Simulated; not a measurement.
# C2H5NSi: one molecule under many settings, part 2 of 2

Gaussian basis; the settings change from run to run. The steps go on from the part before.

**7. PBE-QIDH/def2-mTZVPP**

The input, in.yaml:

```yaml
crystal:
  periodic: [false, false, false]
  atoms:
    - {symbol: C, position_ang: [0.002145, 1.129003, -1.000503]}
    - {symbol: C, position_ang: [0.210479, 0.036856, -0.027876]}
    - {symbol: N, position_ang: [1.274647, -0.462545, 0.467955]}
    - {symbol: Si, position_ang: [-0.182298, -1.281036, 1.111180]}
    - {symbol: H, position_ang: [-0.538716, 0.751304, -1.871577]}
    - {symbol: H, position_ang: [-0.617393, 1.910486, -0.554103]}
    - {symbol: H, position_ang: [0.959767, 1.550443, -1.314513]}
    - {symbol: H, position_ang: [-0.461018, -2.658883, 0.656300]}
    - {symbol: H, position_ang: [-0.559211, -1.022029, 2.516137]}
basis:
  gaussian: {orbitals: def2-mTZVPP}
hamiltonian: {xc: {name: PBE-QIDH}}
output: {forces: true}
```

Started as:

```
> dft run in.yaml --threads 2 --pin off --events-out ev --progress --plain --max-ram 4352MiB
```

Log, shortened:

```text
Functional definition: PBE-QIDH
  name "PBE-QIDH"
  cite "Brémond, Sancho-García, Pérez-Jiménez & Adamo, J. Chem. Phys. 141, 031101 (2014) doi:10.1063/1.4890314"
  cite "Perdew, Burke & Ernzerhof, Phys. Rev. Lett. 77, 3865 (1996) doi:10.1103/PhysRevLett.77.3865"
[...]
1058 factors; integrals over basis functions are off by at most 1.0e-3 eV
[...]
mean field -11505.57461632 eV, -422.8220683913 hartree, gradient 6.7e-6 eV, S^2 0.000000; 0 other end points of the search recorded, 0 dependent functions left out
8 core orbitals not correlated: weight in the atoms' cores, before any rotation towards them, 1.000 or more for the frozen orbitals, at most 0.000 for the correlated occupied ones
reference -11505.57462806 eV, -422.8220688227 hartree; 11, 11 occupied and 95, 95 virtual orbitals, 1058 factors
second order -17.51227606 eV of doubles, -0.00000000 eV of singles
[...]
Total energy: -11511.41205341 eV, -423.0365902476 hartree
Atom 0 at     0.002145     1.129003    -1.000503 Å, force    -0.032896     0.143298    -0.129563 eV/Å
Atom 1 at     0.210479     0.036856    -0.027876 Å, force    -0.123965    -0.005083    -0.002311 eV/Å
Atom 2 at     1.274647    -0.462545     0.467955 Å, force     0.151412     0.041985    -0.028320 eV/Å
Atom 3 at    -0.182298    -1.281036     1.111180 Å, force    -0.151202    -0.155963     0.129122 eV/Å
Atom 4 at    -0.538716     0.751304    -1.871577 Å, force     0.100052     0.037279     0.138186 eV/Å
Atom 5 at    -0.617393     1.910486    -0.554103 Å, force     0.111666    -0.125500    -0.046816 eV/Å
Atom 6 at     0.959767     1.550443    -1.314513 Å, force    -0.142941    -0.081034     0.062753 eV/Å
Atom 7 at    -0.461018    -2.658883     0.656300 Å, force     0.037454     0.183322     0.064405 eV/Å
Atom 8 at    -0.559211    -1.022029     2.516137 Å, force     0.050420    -0.038304    -0.187455 eV/Å
Dipole moment:    -0.431574     0.086353    -0.099116 e Å
```

It took 7 s on 2 threads of Arm Neoverse V1, shared host.

Largest force 0.253 eV/Å, dipole 2.17 D.

**8. PBE/6-31G***

Set apart from the defaults: charge -1, multiplicity 2, atoms shaken by 0.03 Å.

The input, in.yaml:

```yaml
crystal:
  periodic: [false, false, false]
  atoms:
    - {symbol: C, position_ang: [0.030678, 1.211989, -1.016043]}
    - {symbol: C, position_ang: [0.227180, 0.055796, -0.004072]}
    - {symbol: N, position_ang: [1.226768, -0.508508, 0.499891]}
    - {symbol: Si, position_ang: [-0.255697, -1.280111, 1.097237]}
    - {symbol: H, position_ang: [-0.606648, 0.775507, -1.856695]}
    - {symbol: H, position_ang: [-0.604320, 1.937311, -0.544033]}
    - {symbol: H, position_ang: [0.952788, 1.537764, -1.292337]}
    - {symbol: H, position_ang: [-0.445772, -2.713557, 0.640786]}
    - {symbol: H, position_ang: [-0.571432, -1.006464, 2.558838]}
basis:
  gaussian: {orbitals: "6-31G*"}
total_charge: -1
magnetization: {spin_polarized: true, initial_magnetization: 1}
hamiltonian: {xc: {name: PBE}}
```

Same command.

Log:

```text
Functional definition: PBE
  name "PBE"
  cite "Perdew, Burke & Ernzerhof, Phys. Rev. Lett. 77, 3865 (1996) doi:10.1103/PhysRevLett.77.3865"
  parent pbe
  parameter kappa = 0.804
  parameter beta = 0.06672455060314922
  exchange = pbe_x(kappa = kappa, mu = beta*pi^2/3)
  correlation = pbe_c(beta = beta)
932 factors; their error is unknown
mean field evaluation 1: about -11507.1740 eV, gradient 2.5e1 eV
mean field evaluation 2: about -11500.5684 eV, gradient 4.5e1 eV
mean field evaluation 4: about -11509.8547 eV, gradient 9.0e0 eV
mean field evaluation 8: about -11510.3130 eV, gradient 3.2e-1 eV
mean field evaluation 16: about -11510.2429 eV, gradient 3.1e-3 eV
mean field evaluation 32: about -11510.1956 eV, gradient 4.3e-1 eV
mean field -11510.24290013 eV, -422.9936246569 hartree, gradient 5.9e-6 eV, S^2 0.754648; 4 other end points of the search recorded, 0 dependent functions left out
reference -11510.24293684 eV, -422.9936260058 hartree; 20, 19 occupied and 54, 55 virtual orbitals, 932 factors
Total energy: -11510.24293684 eV, -422.9936260058 hartree
```

Run time: 3.7 s. Hardware: 2 threads of Arm Neoverse V1, shared host.

⟨S²⟩ 0.755.

**9. r2SCAN0/def2-TZVP**

Options: unrestricted orbitals, a grid of angular degree 23, high accuracy.

The input, in.yaml:

```yaml
crystal:
  periodic: [false, false, false]
  atoms:
    - {symbol: C, position_ang: [0.002145, 1.129003, -1.000503]}
    - {symbol: C, position_ang: [0.210479, 0.036856, -0.027876]}
    - {symbol: N, position_ang: [1.274647, -0.462545, 0.467955]}
    - {symbol: Si, position_ang: [-0.182298, -1.281036, 1.111180]}
    - {symbol: H, position_ang: [-0.538716, 0.751304, -1.871577]}
    - {symbol: H, position_ang: [-0.617393, 1.910486, -0.554103]}
    - {symbol: H, position_ang: [0.959767, 1.550443, -1.314513]}
    - {symbol: H, position_ang: [-0.461018, -2.658883, 0.656300]}
    - {symbol: H, position_ang: [-0.559211, -1.022029, 2.516137]}
basis:
  gaussian: {orbitals: def2-TZVP, final_grid: {core_spheres: 8, valence_spheres: 7, degree: 23}}
magnetization: {spin_polarized: true, initial_magnetization: 0}
hamiltonian: {xc: {name: r2SCAN0}}
accuracy: high
output: {forces: true}
```

The command is unchanged.

Log, shortened:

```text
Functional definition: r2SCAN0
  name "r2SCAN0"
  cite "Bursch, Neugebauer, Ehlert & Grimme, J. Chem. Phys. 156, 134105 (2022) doi:10.1063/5.0086040"
  cite "Furness, Kaplan, Ning, Perdew & Sun, J. Phys. Chem. Lett. 11, 8208 (2020) doi:10.1021/acs.jpclett.0c02405"
  cite "Furness, Kaplan, Ning, Perdew & Sun, J. Phys. Chem. Lett. 11, 9248 (2020) doi:10.1021/acs.jpclett.0c03077"
  parent r2scan
[...]
2930 factors; integrals over basis functions are off by at most 3.9e-9 eV
[...]
mean field -11519.78343917 eV, -423.3442329997 hartree, gradient 6.4e-8 eV, S^2 0.000000; 0 other end points of the search recorded, 0 dependent functions left out
[...]
reference -11519.78344210 eV, -423.3442331076 hartree; 19, 19 occupied and 141, 141 virtual orbitals, 2930 factors
Total energy: -11519.78344210 eV, -423.3442331076 hartree
Atom 0 at     0.002145     1.129003    -1.000503 Å, force    -0.000010     0.075826    -0.067390 eV/Å
Atom 1 at     0.210479     0.036856    -0.027876 Å, force     0.164066    -0.151173     0.141293 eV/Å
Atom 2 at     1.274647    -0.462545     0.467955 Å, force    -0.372173     0.045114    -0.058816 eV/Å
Atom 3 at    -0.182298    -1.281036     1.111180 Å, force     0.117810     0.078673    -0.063163 eV/Å
Atom 4 at    -0.538716     0.751304    -1.871577 Å, force     0.078664     0.049576     0.130401 eV/Å
Atom 5 at    -0.617393     1.910486    -0.554103 Å, force     0.090496    -0.117556    -0.059724 eV/Å
Atom 6 at     0.959767     1.550443    -1.314513 Å, force    -0.133665    -0.065682     0.049568 eV/Å
Atom 7 at    -0.461018    -2.658883     0.656300 Å, force     0.023248     0.114678     0.045824 eV/Å
Atom 8 at    -0.559211    -1.022029     2.516137 Å, force     0.031564    -0.029457    -0.117995 eV/Å
Dipole moment:    -0.421353     0.105415    -0.115392 e Å
```

It took 14 s on 2 threads of Arm Neoverse V1, shared host; peak memory 0.79 GiB.

Largest force 0.379 eV/Å, dipole 2.16 D, ⟨S²⟩ 0.000.

**10. LC-wPBE/x2c-TZVPPall**

Edit in.yaml of step 9 so:

```diff
@@ -13,6 +13,4 @@
 basis:
-  gaussian: {orbitals: def2-TZVP, final_grid: {core_spheres: 8, valence_spheres: 7, degree: 23}}
-magnetization: {spin_polarized: true, initial_magnetization: 0}
-hamiltonian: {xc: {name: r2SCAN0}}
-accuracy: high
+  gaussian: {orbitals: x2c-TZVPPall}
+hamiltonian: {xc: {name: LC-wPBE}}
 output: {forces: true}
```

The command is unchanged.

Log, shortened:

```text
Functional definition: LC-wPBE
  name "LC-wPBE"
  cite "Vydrov & Scuseria, J. Chem. Phys. 125, 234109 (2006) doi:10.1063/1.2409292"
  cite "Heyd & Scuseria, J. Chem. Phys. 120, 7274 (2004) doi:10.1063/1.1668634"
  cite "Ernzerhof & Perdew, J. Chem. Phys. 109, 3313 (1998) doi:10.1063/1.476928"
  cite "Perdew, Burke & Ernzerhof, Phys. Rev. Lett. 77, 3865 (1996) doi:10.1103/PhysRevLett.77.3865"
  parent pbe
[...]
1112 factors; their error is unknown
354 factors; integrals over basis functions are off by at most 2.2e-5 eV
[...]
mean field -11536.48898232 eV, -423.9581503870 hartree, gradient 2.0e-5 eV, S^2 0.000000; 0 other end points of the search recorded, 0 dependent functions left out
[...]
reference -11536.48898232 eV, -423.9581503873 hartree; 19, 19 occupied and 186, 186 virtual orbitals, 1112 factors
Total energy: -11536.48898232 eV, -423.9581503873 hartree
Relativity: scalar
Atom 0 at     0.002145     1.129003    -1.000503 Å, force    -0.013072     0.100135    -0.090357 eV/Å
Atom 1 at     0.210479     0.036856    -0.027876 Å, force     0.000239    -0.332757     0.292619 eV/Å
Atom 2 at     1.274647    -0.462545     0.467955 Å, force    -0.390181    -0.076280     0.046983 eV/Å
Atom 3 at    -0.182298    -1.281036     1.111180 Å, force     0.355948     0.313619    -0.257240 eV/Å
Atom 4 at    -0.538716     0.751304    -1.871577 Å, force     0.060202     0.027315     0.073092 eV/Å
Atom 5 at    -0.617393     1.910486    -0.554103 Å, force     0.066779    -0.064567    -0.031486 eV/Å
Atom 6 at     0.959767     1.550443    -1.314513 Å, force    -0.089747    -0.040333     0.030070 eV/Å
Atom 7 at    -0.461018    -2.658883     0.656300 Å, force     0.001482     0.096452     0.036365 eV/Å
Atom 8 at    -0.559211    -1.022029     2.516137 Å, force     0.008349    -0.023584    -0.100047 eV/Å
Dipole moment:    -0.452851     0.074057    -0.089454 e Å
```

It took 4.1 s on 2 threads of Arm Neoverse V1, shared host.

Largest force 0.540 eV/Å, dipole 2.25 D.

**11. All runs side by side**

```
               level  charge  multiplicity  geometry  functions  energy (eV)   time
    PBE0/def2-mTZVPP       0             1    scaled        114   -11514.784  2.5 s
 B3LYP5/ANO-RCC-VTZP       0             1   relaxed        194   -11538.544  6.5 s
     wB97M-V/cc-pVTZ       0             3    shaken        194   -11516.605   29 s
    r2SCAN/def2-SVPD      -1             2   relaxed        124   -11512.357   69 s
     wB97/def2-TZVPD       0             1    scaled        199   -11512.601   78 s
PBE-QIDH/def2-mTZVPP       0             1   relaxed        114   -11511.412    7 s
          PBE/6-31G*      -1             2    shaken         74   -11510.243  3.7 s
   r2SCAN0/def2-TZVP       0             1   relaxed        160   -11519.783   14 s
LC-wPBE/x2c-TZVPPall       0             1   relaxed        205   -11536.489  4.1 s
```

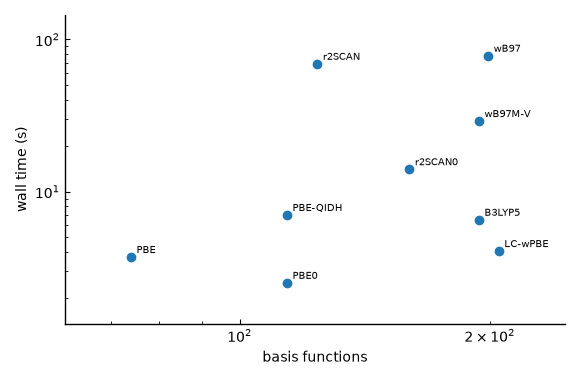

Wall time against the number of basis functions (shared host).

**12. Outcome**

This closing draws on all 2 parts.

| quantity | value |
| --- | --- |
| runs | 9 |
| quickest | PBE0/def2-mTZVPP, 2.5 s |
| slowest | wB97/def2-TZVPD, 78 s |
| spread of total energies, same state and geometry | 27.1 eV |
| dipole, same state and geometry | 2.16 to 2.25 D |

In words: wB97/def2-TZVPD took 31 times as long as PBE0/def2-mTZVPP. The jobs differ in tasks and options as well as level. Total energies at one charge and spin differ by 27 eV between levels, so only differences within one level mean anything. Some of these runs are scalar-relativistic and others not, which shifts the totals of all-electron atoms past neon by eV; core potentials, where a basis has them, take the core out of the total altogether. At the PBE0-D4/def2-TZVP geometry and in the same state, runs without warnings or point charges leave forces up to 0.54 eV/Å (LC-wPBE/x2c-TZVPPall), against 3.9 eV/Å where the atoms were moved. At that geometry and state the dipole changes by 4 % between the lowest and highest value.
